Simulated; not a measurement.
**Single-point calculation of ReSbP**

System: ReSbP (3 atoms in the cell).
Method: DFT PBE, scalar-relativistic, plane waves, PAW, no spin polarisation.

The structure was made by a generator, so it may or may not be a known phase. Figures and captions count atoms from 1; the log counts them from 0 in places.

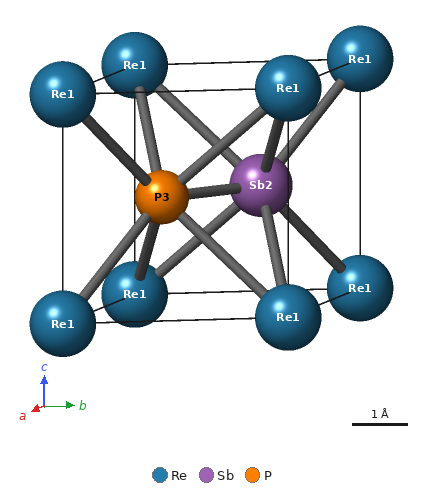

Fig. 1: The structure (ball-and-stick view of the cell of the calculation, seen slightly off an axis; atoms are numbered from 1 in the order of the input). An atom can appear more than once, as a periodic image.

### The input
```yaml
crystal:
  lattice:
    - [4.23899908, 0.0, 0.0]
    - [-2.11949954, 3.67108089, 0.0]
    - [0.0, 0.0, 4.25900069]
  atoms:
    - { symbol: Re, position: [0.0, 0.0, 0.0] }
    - { symbol: Sb, position: [0.33333333, 0.66666667, 0.5] }
    - { symbol: P, position: [0.66666667, 0.33333333, 0.5] }
basis:
  ecutwfc: 420
kpoints:
  mp_grid: { grid: [6, 6, 4] }
hamiltonian:
  xc: pbe
scf:
  occupations: { method: gaussian, width: 0.1 }
  lower_state_search: "off"
output:
  forces: true
  stress: true
  eigenvalues: true
```

Machine: 1 thread of Arm Neoverse N1, 16 GiB of memory available, shared host.

Run as:
```bash
dft run input.yaml --threads 1 --pin off --max-ram 2560MiB --backend cpu --events-out ev --progress --plain --runs-dir out
```

### What the program printed
```
Engine: dft, aarch64-unknown-linux-gnu
Pseudopotentials: kind: paw
Pseudopotential: Re, paw, valence charge 15, recommended cutoff 420 eV (normal), Re.paw
Pseudopotential: Sb, paw, valence charge 15, recommended cutoff 420 eV (normal), Sb.paw
Pseudopotential: P, paw, valence charge 5, recommended cutoff 420 eV (normal), P.paw
Functional definition: PBE
  parameter kappa = 0.804
  parameter beta = 0.06672455060314922
  exchange = pbe_x(kappa = kappa, mu = beta*pi^2/3)
  correlation = pbe_c(beta = beta)
Crystal: 3 atoms, lattice volume = 66.277 Å³
Basis set: ecut = 420 eV, 1269 PW (Γ), exchange–correlation on 60×60×60 points (8 copies of the dense FFT grid, shifted against one another)
Bands: 22, of which v1, the nominal top of the filled ones, is band 18 counted from 1 (17 counted from 0)
Symmetry: 12 space group operations
Space group: P-6m2 (ITA 187), of the structure as read, at distance tolerance 4.0e-5 Å
k-points: 21 of 144 (time reversal used)
Non-local potential: Re, projectors of the file, l = 0: 3, l = 1: 2, l = 2: 2, l = 3: 1
Non-local potential: Sb, projectors of the file, l = 0: 2, l = 1: 2, l = 2: 2, l = 3: 2
Non-local potential: P, projectors of the file, l = 0: 2, l = 1: 2, l = 2: 2
PAW form: soft (Blöchl's): semilocal exchange-correlation on the pseudo side does not see the compensation charge
PAW one-centre angular grid: Re, 590 points (default); XC on 64 Gauss nodes
PAW one-centre angular grid: Sb, 590 points (default); XC on 64 Gauss nodes
PAW one-centre angular grid: P, 110 points (default); XC on 64 Gauss nodes
Initial density: superposition of atomic densities (neutral atoms: chi_scale 0, normalization atom), corrected by the library's trained network
Initial wavefunctions: pseudopotential atomic-orbital guess
Functional: x = pbe(κ = 0.804, μ = 0.2195149727645171), c = pbe(β = 0.06672455060314922)
SCF iter   1: F=—  HF=-18101.554503 eV  |F-HF|=—  |Δ(HF+E_count)|=         —  Δρ=6.69e-3  dr2=3.90e-2  ethr=1.77e-3  ⟨swp⟩=6.2  Hψ=2242  notcnv=0
preconditioner: auto → Kerker (q_TF=auto, 2.453 Å⁻¹)  [metal: Δε(μ)=0.027 eV  Ē_g=5.923 eV  σ=0.100 eV  W_gap=0.15  n_scr=20 (ndim 8)  ℏωp=18.8 eV  f_vac=0.000  D(μ)=8.39/eV (n_scr^D=144)]
SCF iter   2: F=—  HF=-18101.551253 eV  |F-HF|=—  |Δ(HF+E_count)|=   3.25e-3  Δρ=3.04e-3  dr2=1.20e-2  ethr=1.12e-4  ⟨swp⟩=1.9  Hψ=689  notcnv=0
SCF iter   3: F=—  HF=-18101.550473 eV  |F-HF|=—  |Δ(HF+E_count)|=   7.79e-4  Δρ=8.56e-4  dr2=7.57e-4  ethr=3.42e-5  ⟨swp⟩=1.7  Hψ=487  notcnv=0
SCF iter   4: F=—  HF=-18101.550449 eV  |F-HF|=—  |Δ(HF+E_count)|=   2.45e-5  Δρ=2.28e-4  dr2=2.56e-5  ethr=2.16e-6  ⟨swp⟩=2.0  Hψ=545  notcnv=0
SCF iter   5: F=—  HF=-18101.550463 eV  |F-HF|=—  |Δ(HF+E_count)|=   1.36e-5  Δρ=8.93e-5  dr2=1.07e-5  ethr=7.33e-8  ⟨swp⟩=2.5  Hψ=894  notcnv=0
SCF iter   6: F=—  HF=-18101.550462 eV  |F-HF|=—  |Δ(HF+E_count)|=   8.18e-7  Δρ=2.33e-5  dr2=7.04e-7  ethr=3.05e-8  ⟨swp⟩=2.0  Hψ=528  notcnv=0
SCF iter   7: F=—  HF=-18101.550462 eV  |F-HF|=—  |Δ(HF+E_count)|=   1.27e-8  Δρ=1.14e-5  dr2=1.99e-7  ethr=2.86e-10  ⟨swp⟩=6.8  Hψ=2064  notcnv=0
SCF iter   8: F=-18101.550462 eV  HF=-18101.550462 eV  |F-HF|=2.18e-11  |Δ(HF+E_count)|=   1.47e-8  Δρ=1.30e-6  dr2=9.63e-10  ethr=2.86e-10  ⟨swp⟩=4.2  Hψ=1470  notcnv=0
SCF 1 converged in 8 iterations: F = -18101.550462 eV  dr2 = 9.63e-10
  greatest PAW one-centre occupation: 0.999 electrons in one spin orbital (limit 2), on the Re atom at site 0 (counted from 0), in its partial waves of l = 0
```

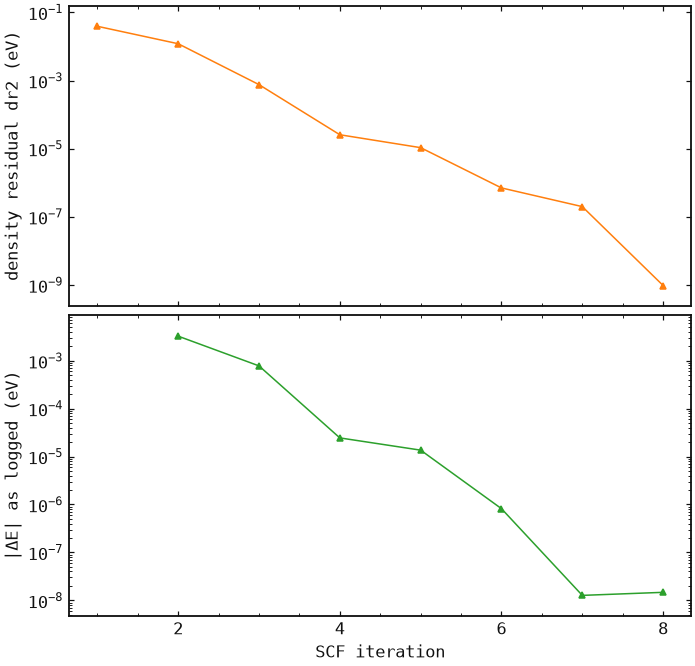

Fig. 2: Convergence of the self-consistent field: density residual dr2 and size of the energy change against the SCF iteration. The residual falls at every step.

```
SCF converged after 8 iterations
Free energy (F): -18101.550462 eV
Harris-Foulkes:  -18101.550462 eV  (|F-HF|=2.18e-11)
Internal energy: -18101.507726 eV  (E = F + TS)
E sigma→0 (E₀):  -18101.529094 eV
Entropy (-TS):   -0.042735 eV (-14.245 meV/atom)
Fermi energy:    11.908678 eV
--- Per-component energies (eV) ---
  E_band       = -359.985232
  E_kinetic    = 808.485520
  E_local      = -2868.842891  (includes V_loc(G=0)·N_el)
  E_nonlocal   = 453.927038
  E_hartree    = 1173.733960
  E_xc         = -596.785237
  E_vxc        = -452.097435  (∫ρ·V_xc dr)
  E_paw        = -13806.675406  (= ΣΔE_a)
  E_vpaw       = -648.925015  (= ΣTr[D̂ρ^β])
  E_aug_tail   = -0.000079  (compensation charges beyond the density's cutoff)
  E_ewald      = -3265.350632
  E_smearing   = -0.042735  (= −TS)
  E_closure    = 0.000000  (closes the sum)
  Σ components = -18101.550462   (vs F -18101.550462, Δ=0.00e0)
--- Forces (eV/Å), atoms counted from 1 ---
  atom   1  Re    -0.00000000    -0.00000000     0.00000000
  atom   2  Sb     0.00000000     0.00000000     0.00000000
  atom   3  P     -0.00000000    -0.00000000     0.00000000
  max |Σ_I F_I| component: 4.07e-16 eV/Å
--- Stress (GPa, compression-positive) ---
        4.374441      -0.000000       0.000000
        0.000000       4.374441       0.000000
        0.000000       0.000000     -18.737435
  P = ⅓ Tr σ = -3.3295 GPa (-33.295 kbar)
--- Band table (eV; the first three rows and the last of 21) ---
  k-point 0: bands = ["-67.7646", "-29.6470", "-29.6247", "-29.6247", "-17.6253", "-17.6253", "-17.5604", "-17.5383", "-17.5383", "-2.0648", "7.3018", "7.5198", "7.5198", "8.2339", "9.8893", "11.4325", "11.4325", "11.8709", "11.8779", "11.8779", "12.5057", "12.5057"]
  k-point 1: bands = ["-67.7646", "-29.6490", "-29.6246", "-29.6246", "-17.6254", "-17.6254", "-17.5582", "-17.5387", "-17.5387", "-1.8740", "6.2213", "7.6256", "7.7542", "7.7542", "10.3761", "10.3761", "11.0002", "11.5683", "11.5683", "13.5942", "14.0193", "14.0193"]
  k-point 2: bands = ["-67.7646", "-29.6510", "-29.6244", "-29.6244", "-17.6256", "-17.6256", "-17.5560", "-17.5391", "-17.5391", "-1.6586", "5.1839", "7.7738", "8.0514", "8.0514", "9.9276", "9.9276", "10.9595", "10.9595", "11.6687", "13.4634", "15.7992", "15.7992"]
  k-point 20: bands = ["-67.7645", "-29.6501", "-29.6282", "-29.6282", "-17.6244", "-17.6179", "-17.5482", "-17.5412", "-17.5408", "0.5194", "1.3420", "5.5082", "8.2740", "8.3199", "10.7332", "11.3316", "11.8086", "12.0483", "12.4923", "12.6754", "13.8388", "15.6424"]
```

### Key numbers

| quantity | value |
| --- | --- |
| outcome | converged |
| space group (tolerance 0.01 Å) | P-6m2 (187) |
| electrons treated | 35 |
| free energy | −18101.5505 eV |
| Fermi energy | 11.909 eV |
| gap on the k-point mesh | none (metallic) |
| pressure | −3.33 GPa |
| largest force (length of the vector) | under 0.001 eV/Å |
| wall time | 5.9 s |
| peak memory | 0.34 GiB |

Spin–orbit coupling is left out, which matters for Re.
